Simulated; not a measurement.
# GaP (F-43m) under biaxial strain in the (111) plane, part 3 of 3

Wanted: the shifts of the zone-centre modes of GaP (F-43m) with strain.

DFT PBE, scalar-relativistic, plane waves, PAW; PAW set soft_1.

So far, gap on the k-mesh (eV): step 2 (relaxation) 1.58; step 3 (tight relaxation) 1.58; step 4 (zone-centre response at rest) 1.58; step 5 (a member of the series: biaxial strain of +4 % in the (111) plane) 0.752.

### Step 7. Relaxation of a member: biaxial strain of -4 % in the (111) plane

The cell takes a biaxial strain of -4 % in the (111) plane. The strained lengths are held, while the rest of the cell and the atoms relax.

input.yaml

```yaml
crystal:
  lattice:
    - [0.0978614797, 2.7409910142, 2.7409910142]
    - [2.7409910142, 0.0978614797, 2.7409910142]
    - [2.7409910142, 2.7409910142, 0.0978614797]
  atoms:
    - { symbol: P, position: [0.7520455368, 0.7520455368, 0.7520455368] }
    - { symbol: Ga, position: [-0.0020455368, -0.0020455368, -0.0020455368] }
  conventional_axes: [[-1, 1, 0], [0, -1, 1], [1, 1, 1]]
kpoints:
  mp_grid: { grid: [12, 12, 12] }
hamiltonian:
  xc: pbe
  pseudopotentials: { kind: paw, paw: { folder: soft_1 } }
scf:
  occupations: { method: fixed }
output:
  forces: true
  stress: true
  eigenvalues: true
relax:
  adjacent_minimum: "off"
  f_tol: 0.001
  max_steps: 60
  cell: { stress_tol: 0.01, fix: [a, b, gamma] }
```

On the command line:

```bash
> dft run input.yaml --threads 4 --pin off --max-ram 10240MiB --backend cpu --events-out ev --progress --plain --runs-dir out
```

Numbers of over 12 decimals in the logs are rounded to 6 here.

The program printed:

```text
[...]
Crystal: 2 atoms, lattice volume = 38.982 Å³
Basis set: ecut = 420 eV, 761 PW (Γ), exchange–correlation on 54×54×54 points (8 copies of the dense FFT grid, shifted against one another)
Bands: 13, of which v1, the nominal top of the filled ones, is band 9 counted from 1 (8 counted from 0)
Symmetry: 6 space group operations
[...]
k-points: 189 of 1728 (time reversal used)
[...]
k-point 188: bands = [... 5 lower, -3.3258, 0.5410, 6.6494, 6.6494, 9.8939, 12.5139, 12.5139, 16.0726]
--- Relaxed structure (4 steps of the walk, 4 accepted, 1 SCFs on fresh bases) ---
[...]
cell:  # Å, volume = 39.1658 Å³
    - [0.106654, 2.749784, 2.749784]
    - [2.749784, 0.106654, 2.749784]
    - [2.749784, 2.749784, 0.106654]
  atoms:
    - { symbol: P, position: [0.752814, 0.752814, 0.752814] }
    - { symbol: Ga, position: [-0.0028136, -0.0028136, -0.0028136] }
[key lines of the parts left out:]
SCF converged after 7 iterations
Free energy (F): -4539.481874 eV
Fermi energy:    7.683476 eV
P = ⅓ Tr σ = 5.6528 GPa (56.528 kbar)
```

The job ended after 16 s (4 threads of Arm Neoverse V1, shared host; peak memory 0.44 GiB).

The steps of the relaxation:

```
step  energy less that of the first step (eV)  largest force component (eV/Å)  pressure (GPa)  volume (Å³)
   1                                   0.0000                          0.0691            6.21        38.98
   2                                  -0.0011                          0.0225            5.71        39.15
   3                                  -0.0012                          0.0024            5.64        39.17
   4                                  -0.0012                          0.0001            5.65        39.17
  5*                                  -0.0012                          0.0001            5.65        39.17
```

Relaxation steps marked * repeat the geometry before them on a plane-wave basis chosen anew for their cell, so energy and pressure can jump there.

Forces are held to the 6 operations that the run works with; a distortion that breaks them can't arise in this run.

```
conventional cell, symmetrised  before  after  change
                         a (Å)   3.738  3.738  +0.0 %
                         b (Å)   3.738  3.738  +0.0 %
                         c (Å)   9.665  9.710  +0.5 %
              volume (Å³/atom)   19.49  19.58  +0.5 %
```

The relaxed structure:

```xyz
2
Lattice="0.1067 2.7498 2.7498 2.7498 0.1067 2.7498 2.7498 2.7498 0.1067" Properties=species:S:1:pos:R:3 pbc="T T T"
P     4.2204    4.2204    4.2204
Ga   -0.0158   -0.0158   -0.0158
```

This step gave:

```
pressure          : 5.653 GPa
gap on the k-mesh : 1.156 eV
volume per atom   : 19.58 Å³
```

The largest force component left is 0.066 meV/Å.

Between step 5 and this run (strain -4 %) the value for the gap on the k-mesh moves from 0.752 eV to 1.16 eV.

### Step 8. Zone-centre modes of the member: biaxial strain of -4 % in the (111) plane

The zone-centre modes follow for biaxial strain of -4 % in the (111) plane, with the response to a field.

input.yaml, the sections that differ from step 7:

```yaml
crystal:
  lattice:
    - [0.1066543385, 2.749783873, 2.749783873]
    - [2.749783873, 0.1066543385, 2.749783873]
    - [2.749783873, 2.749783873, 0.1066543385]
  atoms:
    - { symbol: P, position: [0.7528135978, 0.7528135978, 0.7528135978] }
    - { symbol: Ga, position: [-0.0028135978, -0.0028135978, -0.0028135978] }
output:
  eigenvalues: true
phonons:
  method: dfpt
  dielectric: true
  rigid_motions: translations
# kpoints, hamiltonian, scf: as in step 7
# relax: removed
```

The program printed:

```text
[...]
Crystal: 2 atoms, lattice volume = 39.166 Å³
Basis set: ecut = 420 eV, 761 PW (Γ), exchange–correlation on 54×54×54 points (8 copies of the dense FFT grid, shifted against one another)
Bands: 13, of which v1, the nominal top of the filled ones, is band 9 counted from 1 (8 counted from 0)
Symmetry: 6 space group operations
k-points: 476 of 1728 (irreducible under 2 space group operations, time reversal used)
[...]
optical modes at Γ + LO–TO along q̂ = [1.0000, 0.0000, 0.0000]:
      ω (cm⁻¹)  modes    IR ((D/Å)²/amu)
[...]
optical modes at Γ + LO–TO along q̂ = [0.0000, 1.0000, 0.0000]:
      ω (cm⁻¹)  modes    IR ((D/Å)²/amu)
[...]
403.80      1             4.6797
  optical modes at Γ + LO–TO along q̂ = [0.0000, 0.0000, 1.0000]:
      ω (cm⁻¹)  modes    IR ((D/Å)²/amu)
        365.41      1             5.2144
        375.26      1             4.4684
        403.80      1             4.6797
[key lines of the parts left out:]
SCF converged after 9 iterations
Free energy (F): -4539.481874 eV
Fermi energy:    7.683476 eV
```

Run time: 50 s. Hardware: 4 threads; peak memory 1.1 GiB.

Numbers from this step:

```yaml
sum_rule_residual_before_enforcement: 1.66e-4 eV/Å²
miss_of_the_charge_sum_rule: 0.004524 e
estimated_error_of_the_dielectric_tensor: 0.04525
estimated_error_of_the_born_charges: 0.02054 e
highest_optical_mode_at_the_zone_centre_no_lo_to_term: 375.3 cm⁻¹
lowest_optical_zone_centre_mode: 361.2 cm⁻¹
mean_high_frequency_dielectric_constant: 10.32
largest_born_charge_third_of_the_trace: -2.107 e
mean_static_dielectric_constant: 12.23
top_of_the_zone_centre_spectrum_with_the_field: 403.8 cm⁻¹
```

Without the LO-TO term. Patterns of degenerate modes are one choice out of their space. Modes at Γ, with each element's share of the kinetic energy:

```
mode  frequency (cm⁻¹)  symmetry  P %  Ga %
   1               0.0  acoustic   31    69
   2               0.0  acoustic   31    69
   3               0.0  acoustic   31    69
   4             361.2        A1   69    31
   5             375.3         E   69    31
   6             375.3         E   69    31
```

Transverse modes. Lines of the infrared spectrum (strongest = 100):

```
position (cm⁻¹)  label  relative intensity
            361     A1                  61
            375      E                 100
```

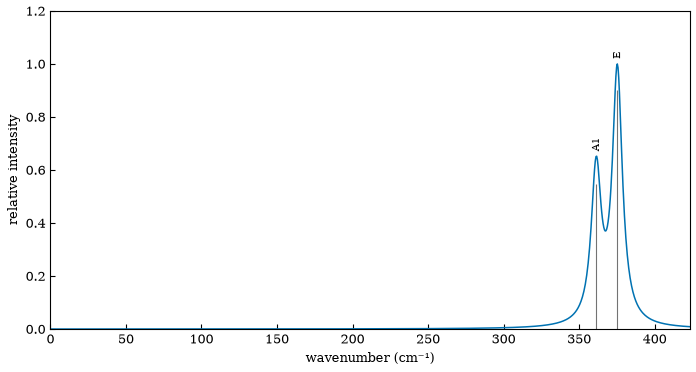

The infrared spectrum, broadened with Lorentzians of width 8 cm⁻¹; bars mark the lines.

Without the LO-TO term the lowest optical mode is real, 361 cm⁻¹, and the highest lies at 375.3 cm⁻¹.

The log warns of the k mesh: “the force constants stand on the 12×12×12 k-mesh, whose period is 13.14 times the interband length at k = (0.0000, 0.0000, 0.0000), direct gap 1.653 eV, under 14: take them and everything formed from them as unconverged”. So the frequencies of this run count as unconverged too.

### Step 9. All members side by side

The members are set side by side, also those not shown above.

Stress is positive in compression; energies are extrapolated to zero smearing, and E0 is that at rest; the axis is the normal of the plane; the edges not held and the atoms are relaxed in each cell. State of the crystal along the series:

```
strain (%)  in-plane stress (GPa)  free strain along [111] (%)  E - E0 (meV/atom)  gap on mesh (eV)  ε∞ along the axis  ε∞ across the axis, mean  ε0 along the axis  ε0 across the axis, mean  largest Born charge in size, a third of the trace (e)
        -4                   8.48                        1.811              41.53             1.156              10.92                     10.02              13.19                     11.75                                                  2.107
        -3                  6.142                        1.332               22.9             1.326              10.79                     10.12              13.05                     11.95                                                  2.127
        -2                   3.95                       0.8711               9.97             1.477              10.69                     10.25              12.95                      12.2                                                  2.148
        -1                  1.904                        0.428              2.445             1.546              10.62                     10.42              12.87                      12.5                                                  2.171
         0               0.006546                            0                  0             1.578              10.62                     10.62              12.85                     12.85                                                  2.196
         1                 -1.747                      -0.4021               2.31             1.342              10.62                     10.87              12.82                     13.28                                                  2.222
         2                 -3.353                      -0.7888              9.046             1.123              10.67                     11.16              12.84                     13.78                                                  2.251
         3                 -4.817                       -1.158              19.88            0.9258              10.76                     11.49              12.89                     14.36                                                  2.281
         4                  -6.14                       -1.511              34.49            0.7521               10.9                     11.88              12.99                     15.02                                                  2.313
```

Without the LO-TO term; optical modes are counted from below at rest and tracked from member to member by their patterns, and modes that stay within 0.3 cm⁻¹ of each other stand once; labels, where given, are those at rest; the edges not held and the atoms are relaxed in each cell. Optical modes along the series:

```
strain (%)  optical mode 1 T2, doublet (cm⁻¹)  optical mode 2 T2, singlet (cm⁻¹)
        -4                              375.3                              361.2
        -3                              368.3                              356.1
        -2                              360.9                              351.7
        -1                              352.9                              347.9
         0                              344.6                              344.6
         1                              335.9                              341.9
         2                              326.8                              339.6
         3                              317.5                              337.7
         4                                308                              336.2
```

Value and slope at zero strain of a cubic (a lower polynomial where under five rows exist) through the rows within 2 % of rest. Slopes at rest:

```
                      mode  frequency (cm⁻¹)  shift per percent of strain (cm⁻¹)  shift per GPa of compressive stress (cm⁻¹)
optical mode 1 T2, doublet             344.6                               -8.55                                        4.68
optical mode 2 T2, singlet             344.6                               -2.99                                        1.64
```

### Step 10. What came out

```json
{"members": "9", "highest optical mode at the zone centre (no LO-TO term), at rest": "344.6 cm⁻¹", "biaxial modulus in the (111) plane": "182 GPa", "optical mode 1 T2, doublet, shift per percent": "-8.55 cm⁻¹", "optical mode 2 T2, singlet, shift per percent": "-2.99 cm⁻¹"}
```

What this shows: The stress changes by 1.82 GPa for each percent, a biaxial modulus of 182 GPa in the (111) plane. For each percent the free edge responds with -0.42 %. The strain lowers the symmetry: the level at 344.6 cm⁻¹ splits, into 375.3 and 361.2 cm⁻¹ at -4 %. The fastest shift in the table of slopes is -8.6 cm⁻¹ for each percent (optical mode 1 T2, doublet), or 4.7 cm⁻¹ for each GPa of compressive stress. For small strain, the measured shift of a line that Raman or infrared light can see, divided by its slope, estimates the stress, if the state of stress is of this kind. For infrared-active modes these slopes hold for the transverse lines; longitudinal ones carry the field and shift otherwise. With the field response the log warns that the k mesh is coarse for the force constants too, so the frequencies are to be taken as unconverged. These are harmonic frequencies at zero temperature: anharmonic shifts, linewidths and thermal expansion are left out. Only the zone centre was solved, so an instability at another wavevector cannot show here.

[Logs are printed without paths, hosts, clocks, repeated set-up lines and the standing remarks that a program may print on its own settings, such as how far it seeks lower states.]

[Hosts, paths, dates, database ids (printed as entryN), source tags and the programs' standing remarks are cut or masked in the printed files.]
